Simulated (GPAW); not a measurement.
# Band structure of BN

Qingsongite (BN) (space group F4̄3m, No. 216), a = 3.615 Å. The plot shows bands computed with PBE in GPAW (a plane-wave cutoff of 600 eV). Dots are the computed points. Zero is the top of the valence band.

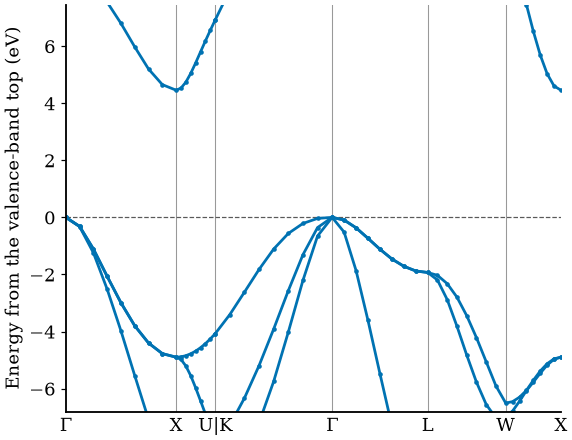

Along this path the valence-band top lies at Γ and the conduction-band bottom at X. That makes an indirect gap of 4.46 eV. Vertical transitions start at 8.83 eV, at Γ. PBE as a rule gives too small a gap, so the measured one is probably larger.

Measured cost of this study's runs, whether or not they are used above (GPAW, PBE, BN, 2 atoms, cutoff 600 eV), all on 4 MPI ranks of Intel Xeon Platinum 8488C (Sapphire Rapids), shared host:

| run | k-mesh | wall time |
| --- | --- | --- |
| SCF | 12×12×12 | 4.2 s |
| bands | – | 3.5 s |

Each time is that of one step. Some steps read the files of earlier runs, which need not all be listed here.
